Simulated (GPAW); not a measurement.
# The Ag L₃ edge of AgB₂ with and without a core hole

AgB₂ in the hexagonal space group P6/mmm, with a = 3.000 Å and c = 3.240 Å. The absorbing Ag atom has 12 B at 2.37 Å as nearest neighbours. GPAW gave the spectrum, with PBE and dipole transitions into the empty bands. Each line is drawn as a Gaussian of 2.4 eV full width that widens to 3.5 eV at 25 eV.

Both curves are for the same site and scaled to the same mean over the first 20 eV, so a change of the whole doesn't show. Each counts energy from its own Fermi level.

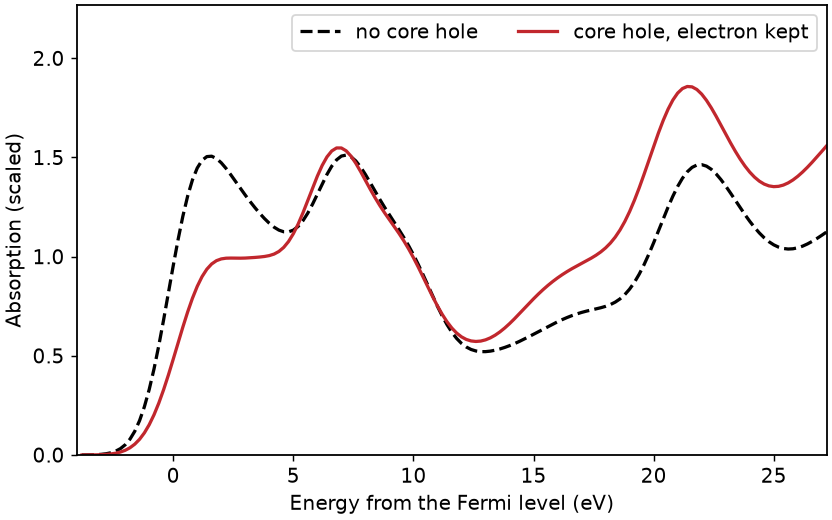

With the hole, the first 6 eV of the scaled curve hold 23 % less weight than without it. Point by point the curves differ by up to 32 % of the greatest height. In a metal the hole can pull levels below the Fermi level, where they fill and no longer absorb. Maxima lie at 1.5, 7.2 and 21.9 eV without the hole and at 6.9 and 21.5 eV with it. Only the L₃ part is shown: the L₂ edge isn't added. The cell is small for a core hole: its images are 6.1 Å away.

Unless a measurement is named, the values are calculated.

What the underlying runs cost (GPAW, PBE, AgB2, cutoff 430 eV), all on 4 MPI ranks of Arm Neoverse V2, shared host:

| run | atoms | k-mesh | spectrum's k-mesh | empty bands | core hole | wall time |
| --- | --- | --- | --- | --- | --- | --- |
| SCF | 3 | 9×9×8 | – | – | – | 5.6 s |
| core-level spectrum | 3 | 13×13×10 | 10×10×8 | 18 | – | 13 s |
| core-level spectrum | 27 | 4×4×4 | 4×4×4 | 138 | XCH | 5.6 min |
